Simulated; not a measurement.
## SnO2 (Cassiterite): G0W0 against the exchange fraction of its start

Aim: G0W0 for SnO2 (Cassiterite) as the exact-exchange fraction of the start is raised.

Method: G0W0 on a series of starts, plane waves, PAW.

**Experimental background.**

- Gap 3.6 eV: experimental gap quoted from earlier work; bulk crystal (quoted in “Study on the Photocatalytic Properties of Flower-Shaped SnO2”, 2022, pmc:9565917).

## (1) The structure

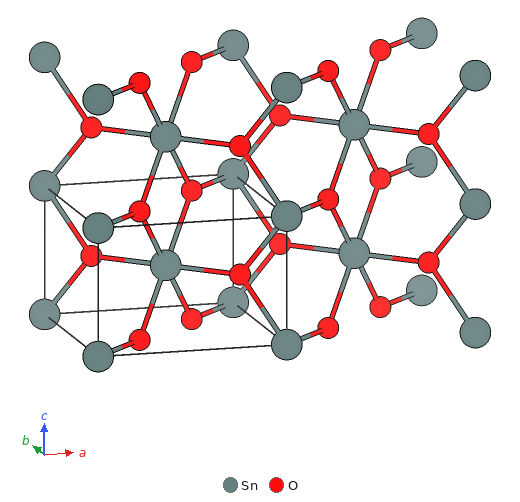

Start, viewed slightly off an axis; tin teal, oxygen red. 2×1×2 cells are drawn. Some periodic images of atoms are drawn too.

The cell and positions come from the Crystallography Open Database and are kept as given unless a step says otherwise. The default PAW set here is soft_2. Its files were made with PBE.

## (2) Start PBE

Now the one-shot GW correction: screening in the RPA, then the self-energy of the levels asked for.

This step: G0W0 on PBE, plane waves, PAW.

Contents of input.yaml:

```yaml
crystal:
  lattice:
    - [4.738, 0.0, 0.0]
    - [0.0, 4.738, 0.0]
    - [0.0, 0.0, 3.1865]
  atoms:
    - { symbol: Sn, position: [0.0, 0.0, 0.0] }
    - { symbol: Sn, position: [0.5, 0.5, 0.5] }
    - { symbol: O, position: [0.3071, 0.3071, 0.0] }
    - { symbol: O, position: [0.1929, 0.8071, 0.5] }
    - { symbol: O, position: [0.6929, 0.6929, 0.0] }
    - { symbol: O, position: [0.8071, 0.1929, 0.5] }
kpoints:
  mp_grid: { grid: [4, 4, 4] }
hamiltonian:
  xc: pbe
scf:
  occupations: { method: fixed }
gw:
  n_empty_bands: 298
  ecut_chi: 150.0
  qp_bands: [v2, c2]
  qp_kpoints: band_edges
  screening: { model: contour_deformation }
```

On the command line:

```
> dft run input.yaml --threads 2 --pin off --max-ram 92160MiB --backend cuda --events-out ev --progress --plain --runs-dir out --devices 1 --max-vram 13GiB  # rebuilt from the run's record
```

Numbers of over 12 decimals in the logs are rounded to 6 here.

The log of the run:

```text
GPUs: using 1 of 1 available (devices: 1).
Engine: dft, x86_64-unknown-linux-gnu
Pseudopotentials: kind: paw
Pseudopotential: Sn, paw, valence charge 14, recommended cutoff 420 eV (normal), Sn.paw
Pseudopotential: O, paw, valence charge 6, recommended cutoff 420 eV (normal), O.paw
Functional definition: PBE
  parameter kappa = 0.804
  parameter beta = 0.066725
  exchange = pbe_x(kappa = kappa, mu = beta*pi^2/3)
  correlation = pbe_c(beta = beta)
device memory: the entry about to start is reckoned to put 0.8 GiB on a device that reports 61.8 GiB free (of which the cap on the GPU budget leaves the run 13.0 GiB)
GPU FFT provider: cuFFT
GPU libraries: cuBLAS 13.8.2, cuFFT 12.4.0, cuSOLVER 12.3.4
Crystal: 6 atoms, lattice volume = 71.533 Å³
Basis set: ecut = 420 eV, 1411 PW (Γ)
Bands: 32, of which v1, the nominal top of the filled ones, is band 26 counted from 1 (25 counted from 0)
Symmetry: 16 space group operations
Space group: P42/mnm (ITA 136), of the structure as read, at distance tolerance 4.2e-5 Å
k-points: 18 of 64
Non-local potential: Sn, projectors of the file, l = 0: 2, l = 1: 2, l = 2: 2, l = 3: 2
Non-local potential: O, projectors of the file, l = 0: 2, l = 1: 2, l = 2: 1
PAW form: soft (Blöchl's): semilocal exchange-correlation on the pseudo side does not see the compensation charge
PAW one-centre angular grid: Sn, 590 points (default); XC on 64 Gauss nodes
PAW one-centre angular grid: O, 110 points (default); XC on 64 Gauss nodes
Initial density: superposition of atomic densities (neutral atoms: chi_scale 0, normalization atom), corrected by the library's trained network
Initial wavefunctions: pseudopotential atomic-orbital guess
GPU buffer pool allocated for 24576 grid points (all kernels)
GPU transforms: local potential and band sums: pruned to the plane-wave sphere, on 32×32×24
Functional: x = pbe(κ = 0.804, μ = 0.219515), c = pbe(β = 0.066725)
SCF iter   1: F=—  HF=-14317.827550 eV  |F-HF|=—  |Δ(HF+E_count)|=         —  Δρ=1.06e-3  dr2=2.11e-4  ethr=1.77e-3  ⟨swp⟩=4.0  Hψ=2235  notcnv=0  defer=72
preconditioner: auto → Resta (q_TF=auto, 2.587 Å⁻¹)  ε∞=3.6  [insulator: Δε(μ)=1.283 eV  Ē_g=19.763 eV  n_scr=18 (ndim 8)  ℏωp=31.7 eV  f_vac=0.027  ε∞_Penn≈3.6]
SCF iter   2: F=—  HF=-14317.829246 eV  |F-HF|=—  |Δ(HF+E_count)|=   1.70e-3  Δρ=5.99e-4  dr2=7.74e-5  ethr=4.05e-7  ⟨swp⟩=2.9  Hψ=1298  notcnv=0  defer=72
SCF iter   3: F=—  HF=-14317.829543 eV  |F-HF|=—  |Δ(HF+E_count)|=   2.97e-4  Δρ=2.29e-4  dr2=2.59e-5  ethr=1.49e-7  ⟨swp⟩=2.7  Hψ=956  notcnv=0  defer=72
SCF iter   4: F=—  HF=-14317.829556 eV  |F-HF|=—  |Δ(HF+E_count)|=   1.26e-5  Δρ=5.60e-5  dr2=1.91e-6  ethr=4.98e-8  ⟨swp⟩=2.0  Hψ=746  notcnv=0  defer=72
iter 5 did not close the SCF: its close was put off for the readings that it lacked (scf_convergence_deferred on its scf_iter line)
SCF iter   5: F=-14317.829556 eV  HF=-14317.829556 eV  |F-HF|=1.51e-7  |Δ(HF+E_count)|=   5.29e-7  Δρ=1.40e-5  dr2=8.43e-8  ethr=3.68e-9  ⟨swp⟩=2.1  Hψ=941  notcnv=0  defer=72
SCF iter   6: F=-14317.829556 eV  HF=-14317.829556 eV  |F-HF|=5.45e-9  |Δ(HF+E_count)|=   1.71e-7  Δρ=3.03e-6  dr2=3.53e-9  ethr=1.62e-10  ⟨swp⟩=6.4  Hψ=2419  notcnv=0
SCF 1 converged in 6 iterations: F = -14317.829556 eV  dr2 = 3.53e-9
[...]
device memory: the entry about to start is reckoned to put 0.9 GiB (of the 1.0 GiB reckoned in all, the device holds 0.1 GiB already) on a device that reports 61.7 GiB free (of which the cap on the GPU budget leaves the run 12.9 GiB)
NSCF: frozen V_eff on 18 k-points, pencils in batches of 32, up to order 128
[...]
device memory: the entry about to start is reckoned to put 2.9 GiB on a device that reports 61.8 GiB free (of which the cap on the GPU budget leaves the run 13.0 GiB)
NSCF: frozen V_eff on 18 k-points
G₀W₀ screening: q 1/18
[... further progress lines ...]
SCF converged after 6 iterations
Free energy (F): -14317.829556 eV
Harris-Foulkes:  -14317.829556 eV  (|F-HF|=5.45e-9)
Internal energy: -14317.829556 eV  (E = F + TS)
E sigma→0 (E₀):  -14317.829556 eV
Fermi energy:    9.528859 eV
--- Per-component energies (eV) ---
  E_band       = -114.418522
  E_kinetic    = 1085.345741
  E_local      = -2861.020373  (includes V_loc(G=0)·N_el)
  E_nonlocal   = 134.911707
  E_hartree    = 1491.211764
  E_xc         = -1054.950581
  E_vxc        = -564.062066  (∫ρ·V_xc dr)
  E_paw        = -8930.486051  (= ΣΔE_a)
  E_vpaw       = -892.026357  (= ΣTr[D̂ρ^β])
  E_aug_tail   = 0.010018  (compensation charges beyond the density's cutoff)
  E_ewald      = -4182.851779
  E_smearing   = -0.000000  (= −TS)
  E_closure    = 0.000000  (closes the sum)
  Σ components = -14317.829556   (vs F -14317.829556, Δ=0.00e0)
--- Band table (eV; the first three rows and the last of 18) ---
  k-point 0: bands = [... 22 lower, 8.3075, 8.7549, 8.7549, 9.5289, 10.8096, 15.6959, 15.8975, 15.8975, ... 2 higher]
  k-point 1: bands = [... 22 lower, 7.0118, 8.6906, 8.6906, 9.0286, 13.3864, 16.4846, 17.9807, 17.9807, ... 2 higher]
  k-point 2: bands = [... 22 lower, 7.8755, 7.8755, 8.2711, 8.2711, 15.7701, 15.7701, 19.3182, 19.3182, ... 2 higher]
  k-point 17: bands = [... 22 lower, 8.5599, 8.5599, 8.6943, 8.6943, 14.4679, 14.4679, 18.4248, 18.4248, ... 2 higher]
--- G₀W₀: contour deformation, 7 samples at zero and on the imaginary axis and 2 off it, 64 q-points, 298 empty bands' worth ---
  eigenvalues of the whole cell's RPA ε∞ on this k-mesh (on a slab, of 1 + 4πα/V) = 4.4573, 4.4573, 4.7335; static W/v taken at q = 0 is 0.217816
  gw.qp_kpoints: band_edges: 8 of 18 stored k-points solved, in 1 pass; an edge of the gap read off the rows below is read off those points alone
    valence top: of the k-points left out ik 1 came nearest to being solved in a further pass, in band 26 (counted from 1, as in the quasiparticle table): it holds the edge there only if its correction is more favourable than any solved in that band by at least 0.394 eV; those differ by 0.255 eV
    conduction bottom: of the k-points left out ik 1 came nearest to being solved in a further pass, in band 27 (counted from 1, as in the quasiparticle table): it holds the edge there only if its correction is more favourable than any solved in that band by at least 2.577 eV; those differ by 0.594 eV
    ik  band        ε_KS         Σx   Σc(E_QP)       V_xc       Z   E_QP_lin       E_QP  E_QP is
     0    25      8.7549   -26.4238     4.8384   -20.7674  0.7496     7.9236     7.9368  root
     0    26      9.5289   -27.1775     5.1728   -21.1422  0.7501     8.6518     8.6663  root
     0    27     10.8096   -14.4338    -3.5070   -18.5808  0.8217    11.4534    11.4495  root
     0    28     15.6959   -12.1122    -4.7740   -17.8356  0.8013    16.6620    16.6454  root
     2    25      8.2711   -26.2875     5.3514   -19.9253  0.7414     7.2346     7.2603  root
     2    26      8.2711   -26.2875     5.3514   -19.9253  0.7414     7.2346     7.2603  root
     2    27     15.7701   -14.7508    -4.7860   -20.7659  0.7854    17.0351    16.9993  root
     2    28     15.7701   -14.7508    -4.7860   -20.7659  0.7854    17.0351    16.9993  root
     3    25      8.7930   -26.5209     4.8681   -20.8236  0.7497     7.9502     7.9639  root
     3    26      9.2422   -26.7033     5.1215   -20.6881  0.7495     8.3323     8.3486  root
     3    27     12.1014   -15.5950    -3.2635   -19.6001  0.8073    12.8492    12.8430  root
     3    28     15.2373   -12.9588    -4.5117   -18.4258  0.7983    16.2093    16.1926  root
     6    25      8.8952   -26.5627     4.9607   -20.7333  0.7496     8.0109     8.0264  root
     6    26      8.8952   -26.5627     4.9607   -20.7333  0.7496     8.0109     8.0264  root
[...]
13    28     14.8976   -14.5793    -4.4342   -20.0993  0.7948    16.0050    15.9834  root
    17    25      8.6943   -26.6246     5.3565   -20.3046  0.7438     7.7098     7.7308  root
    17    26      8.6943   -26.6246     5.3565   -20.3046  0.7438     7.7098     7.7308  root
    17    27     14.4679   -13.3307    -4.3786   -18.6872  0.8099    15.4599    15.4458  root
    17    28     14.4679   -13.3307    -4.3786   -18.6872  0.8099    15.4599    15.4458  root
```

Elapsed: 11 s, on 1 × NVIDIA H100 80GB HBM3 (shared by 6 runs) with 2 threads of AMD EPYC 7R13 (Zen 3), shared host; peak memory 1.5 GiB; 15 s of CPU time.

In the SCF lines HF is the Harris–Foulkes energy and dr2 the Hartree energy of the density residual, in eV; the loop may stop once dr2 is under the threshold and the program's other checks hold. Hψ counts applications of the Hamiltonian.

This step gave:

| Property | Result |
| --- | --- |
| bands summed | 324 |
| RPA ε∞ on this mesh (eigenvalues) | 4.457, 4.457, 4.734 |
| plane waves in the screening matrix | 315 |
| q-points in the mesh | 64 |
| G0W0 gap on the mesh | 2.783 eV |
| k of the valence top | 0, 0, 0 |
| k of the conduction bottom | 0, 0, 0 |
| starting gap on the mesh | 1.281 eV |
| Z at the valence top | 0.7501 |
| Z at the conduction bottom | 0.8217 |
| least direct G0W0 gap on the computed points | 2.783 eV |

The gap on the mesh goes from 1.28 eV to 2.78 eV, a correction of +1.50 eV. Between the two edge states, bare exchange in place of the xc potential would open the gap by 10.18 eV, and correlation takes back 8.68 eV.

## (3) Start PBE with 5 % exact exchange

The share of exact exchange in the start is moved, to follow start and result together. These starts are built on PBE, whatever the semilocal base run was.

This step: G0W0 on PBE (exact-exchange fraction 0.05), plane waves, PAW.

Changes to input.yaml since step 2:

```diff
@@ -15,3 +15,3 @@
 hamiltonian:
-  xc: pbe
+  xc: { exchange: pbe, correlation: pbe, exx: { coeff: 0.05 } }
 scf:
```

The log of the run:

```text
GPUs: using 1 of 1 available (devices: 1).
[...]
davidson cushion auto → on  (no smearing: the cushion is to keep the highest requested band from converging to the state above it; pin scf.eigensolver.cushion to override)
[...]
GPU FFT provider: cuFFT
GPU libraries: cuBLAS 13.8.2, cuFFT 12.4.0, cuSOLVER 12.3.4
Crystal: 6 atoms, lattice volume = 71.533 Å³
Basis set: ecut = 420 eV, 1411 PW (Γ)
Bands: 32, of which v1, the nominal top of the filled ones, is band 26 counted from 1 (25 counted from 0)
Symmetry: 16 space group operations
[...]
k-points: 18 of 64
[...]
GPU buffer pool allocated for 24576 grid points (all kernels)
[...]
SCF iter   1: F=—  HF=-14317.827164 eV  |F-HF|=—  |Δ(HF+E_count)|=         —  Δρ=1.17e-3  dr2=2.57e-4  ethr=1.77e-3  ⟨swp⟩=7.6  Hψ=2725  notcnv=0
[...]
0    25      8.4259   -26.4530     4.6848   -21.1182  0.7626     7.7697     7.7758  root
     0    26      9.1849   -27.1807     5.0093   -21.4869  0.7626     8.4936     8.5004  root
     0    27     10.9421   -14.2512    -3.5181   -18.3600  0.8319    11.5351    11.5327  root
     0    28     15.9066   -11.9333    -4.6708   -17.4490  0.8138    16.7606    16.7515  root
     2    25      7.9056   -26.2961     5.1614   -20.3004  0.7552     7.0588     7.0713  root
     2    26      7.9056   -26.2961     5.1614   -20.3004  0.7552     7.0588     7.0713  root
     2    27     16.0055   -14.6311    -4.6849   -20.4484  0.7980    17.1556    17.1378  root
     2    28     16.0055   -14.6311    -4.6849   -20.4484  0.7980    17.1556    17.1378  root
[...]
17    25      8.3337   -26.6262     5.1729   -20.6686  0.7570     7.5389     7.5490  root
    17    26      8.3337   -26.6262     5.1729   -20.6686  0.7570     7.5389     7.5490  root
    17    27     14.6619   -13.1851    -4.3181   -18.3890  0.8208    15.5556    15.5478  root
    17    28     14.6619   -13.1851    -4.3181   -18.3890  0.8208    15.5556    15.5478  root
[key lines of the parts left out:]
Free energy (F): -14319.109075 eV
Fermi energy:    9.184933 eV
```

Wall time 37 s (1 × NVIDIA H100 80GB HBM3 (shared by 6 runs) with 2 threads); peak memory 1.9 GiB.

Numbers from this step:

```
bands summed                                 : 324
RPA ε∞ on this mesh (eigenvalues)            : 4.053, 4.053, 4.411
plane waves in the screening matrix          : 315
q-points in the mesh                         : 64
G0W0 gap on the mesh                         : 3.032 eV
k of the valence top                         : 0, 0, 0
k of the conduction bottom                   : 0, 0, 0
starting gap on the mesh                     : 1.757 eV
Z at the valence top                         : 0.7626
Z at the conduction bottom                   : 0.8319
least direct G0W0 gap on the computed points : 3.032 eV
```

Against the run with 4×4×4 mesh, 298 empty bands, screening to 150 eV on PBE, the gap moves by +0.25 eV, while the start moved by +0.48 eV.

## (4) Start PBE with 15 % exact exchange

This step: G0W0 on PBE (exact-exchange fraction 0.15), plane waves, PAW.

Changes to input.yaml since step 3:

```diff
@@ -15,3 +15,3 @@
 hamiltonian:
-  xc: { exchange: pbe, correlation: pbe, exx: { coeff: 0.05 } }
+  xc: { exchange: pbe, correlation: pbe, exx: { coeff: 0.15 } }
 scf:
```

The log of the run:

```text
GPUs: using 1 of 1 available (devices: 1).
[...]
GPU FFT provider: cuFFT
GPU libraries: cuBLAS 13.8.2, cuFFT 12.4.0, cuSOLVER 12.3.4
Crystal: 6 atoms, lattice volume = 71.533 Å³
Basis set: ecut = 420 eV, 1411 PW (Γ)
Bands: 32, of which v1, the nominal top of the filled ones, is band 26 counted from 1 (25 counted from 0)
Symmetry: 16 space group operations
[...]
k-points: 18 of 64
[...]
2    27     16.4825   -14.3960    -4.5251   -19.8066  0.8180    17.3745    17.3680  root
     2    28     16.4825   -14.3960    -4.5251   -19.8066  0.8180    17.3745    17.3680  root
[...]
17    25      7.6060   -26.6282     4.8493   -21.4047  0.7790     7.2302     7.2318  root
    17    26      7.6060   -26.6282     4.8493   -21.4047  0.7790     7.2302     7.2318  root
    17    27     15.0587   -12.9046    -4.2120   -17.7886  0.8383    15.7337    15.7307  root
    17    28     15.0587   -12.9046    -4.2120   -17.7886  0.8383    15.7337    15.7307  root
[key lines of the parts left out:]
Free energy (F): -14321.723783 eV
Fermi energy:    8.489161 eV
```

The job ended after 32 s (1 × NVIDIA H100 80GB HBM3 (shared by 6 runs) with 2 threads; peak memory 1.8 GiB; 40 s of CPU time).

This step gave:

| Item | Value |
| --- | --- |
| bands summed | 324 |
| RPA ε∞ on this mesh (eigenvalues) | 3.528, 3.528, 3.907 |
| plane waves in the screening matrix | 315 |
| G0W0 gap on the mesh | 3.485 eV |
| k of the valence top | 0, 0, 0 |
| k of the conduction bottom | 0, 0, 0 |
| starting gap on the mesh | 2.742 eV |
| least direct G0W0 gap on the computed points | 3.485 eV |

Against the run with 4×4×4 mesh, 298 empty bands, screening to 150 eV on PBE with 5 % exact exchange, the gap moves by +0.45 eV, while the start moved by +0.98 eV.

## (5) Start PBE with 30 % exact exchange

This step: G0W0 on PBE (exact-exchange fraction 0.3), plane waves, PAW.

Changes to input.yaml since step 4:

```diff
@@ -15,3 +15,3 @@
 hamiltonian:
-  xc: { exchange: pbe, correlation: pbe, exx: { coeff: 0.15 } }
+  xc: { exchange: pbe, correlation: pbe, exx: { coeff: 0.3 } }
 scf:
```

The log of the run:

```text
GPUs: using 1 of 1 available (devices: 1).
[...]
GPU FFT provider: cuFFT
GPU libraries: cuBLAS 13.8.2, cuFFT 12.4.0, cuSOLVER 12.3.4
Crystal: 6 atoms, lattice volume = 71.533 Å³
Basis set: ecut = 420 eV, 1411 PW (Γ)
Bands: 32, of which v1, the nominal top of the filled ones, is band 26 counted from 1 (25 counted from 0)
Symmetry: 16 space group operations
[...]
k-points: 18 of 64
[...]
2    27     17.2122   -14.0537    -4.3209   -18.8292  0.8415    17.6679    17.6668  root
     2    28     17.2122   -14.0537    -4.3209   -18.8292  0.8415    17.6679    17.6668  root
[...]
17    25      6.5007   -26.6287     4.4302   -22.5260  0.8052     6.8274     6.8283  root
    17    26      6.5007   -26.6287     4.4302   -22.5260  0.8052     6.8274     6.8283  root
    17    27     15.6738   -12.5078    -4.0662   -16.8795  0.8588    15.9797    15.9792  root
    17    28     15.6738   -12.5078    -4.0662   -16.8795  0.8588    15.9797    15.9792  root
[key lines of the parts left out:]
Free energy (F): -14325.777938 eV
Fermi energy:    7.428949 eV
```

Elapsed: 36 s, on 1 × NVIDIA H100 80GB HBM3 (shared by 6 runs) with 2 threads; peak memory 1.8 GiB.

Numbers from this step:

| Item | Value |
| --- | --- |
| bands summed | 324 |
| RPA ε∞ on this mesh (eigenvalues) | 3.046, 3.046, 3.374 |
| plane waves in the screening matrix | 315 |
| G0W0 gap on the mesh | 4.095 eV |
| k of the valence top | 0, 0, 0 |
| k of the conduction bottom | 0, 0, 0 |
| starting gap on the mesh | 4.286 eV |
| least direct G0W0 gap on the computed points | 4.095 eV |

Against the run with 4×4×4 mesh, 298 empty bands, screening to 150 eV on PBE with 15 % exact exchange, the gap moves by +0.61 eV, while the start moved by +1.54 eV.

## (6) Start PBE with 35 % exact exchange

This step: G0W0 on PBE (exact-exchange fraction 0.35), plane waves, PAW.

Changes to input.yaml since step 5:

```diff
@@ -15,3 +15,3 @@
 hamiltonian:
-  xc: { exchange: pbe, correlation: pbe, exx: { coeff: 0.3 } }
+  xc: { exchange: pbe, correlation: pbe, exx: { coeff: 0.35 } }
 scf:
```

The log of the run:

```text
GPUs: using 1 of 1 available (devices: 1).
[...]
GPU FFT provider: cuFFT
GPU libraries: cuBLAS 13.8.2, cuFFT 12.4.0, cuSOLVER 12.3.4
Crystal: 6 atoms, lattice volume = 71.533 Å³
Basis set: ecut = 420 eV, 1411 PW (Γ)
Bands: 32, of which v1, the nominal top of the filled ones, is band 26 counted from 1 (25 counted from 0)
Symmetry: 16 space group operations
[...]
k-points: 18 of 64
[...]
2    27     17.4586   -13.9425    -4.2583   -18.5003  0.8481    17.7586    17.7581  root
     2    28     17.4586   -13.9425    -4.2583   -18.5003  0.8481    17.7586    17.7581  root
[...]
17    25      6.1288   -26.6285     4.3041   -22.9039  0.8127     6.7060     6.7083  root
    17    26      6.1288   -26.6285     4.3041   -22.9039  0.8127     6.7060     6.7083  root
    17    27     15.8835   -12.3813    -4.0193   -16.5748  0.8646    16.0577    16.0576  root
    17    28     15.8835   -12.3813    -4.0193   -16.5748  0.8646    16.0577    16.0576  root
[key lines of the parts left out:]
Free energy (F): -14327.162809 eV
Fermi energy:    7.071378 eV
```

Elapsed: 53 s, on 1 × NVIDIA H100 80GB HBM3 (shared by 6 runs) with 2 threads; peak memory 1.8 GiB.

This step gave:

* bands summed: 324
* RPA ε∞ on this mesh (eigenvalues): 2.926, 2.926, 3.236
* plane waves in the screening matrix: 315
* G0W0 gap on the mesh: 4.284 eV
* k of the valence top: 0, 0, 0
* k of the conduction bottom: 0, 0, 0
* starting gap on the mesh: 4.816 eV
* least direct G0W0 gap on the computed points: 4.284 eV

Against the run with 4×4×4 mesh, 298 empty bands, screening to 150 eV on PBE with 30 % exact exchange, the gap moves by +0.19 eV, while the start moved by +0.53 eV.

[end of part 1 of 2]

[Paths, hosts, dates, memory and timing lines, banners, echoed tables and standing remarks are left out of the program output.]

[Logs are printed without paths, hosts, clocks, repeated set-up lines and the standing remarks that a program may print on its own settings, such as how far it seeks lower states.]

[Runs of the session that timed out or met a known fault of the program may be left out.]

[Cells called generated may have been cut or substituted from an entry of the Crystallography Open Database or the Materials Project.]

[Hosts, paths, dates, database ids (printed as entryN), source tags and the programs' standing remarks are cut or masked in the printed files.]
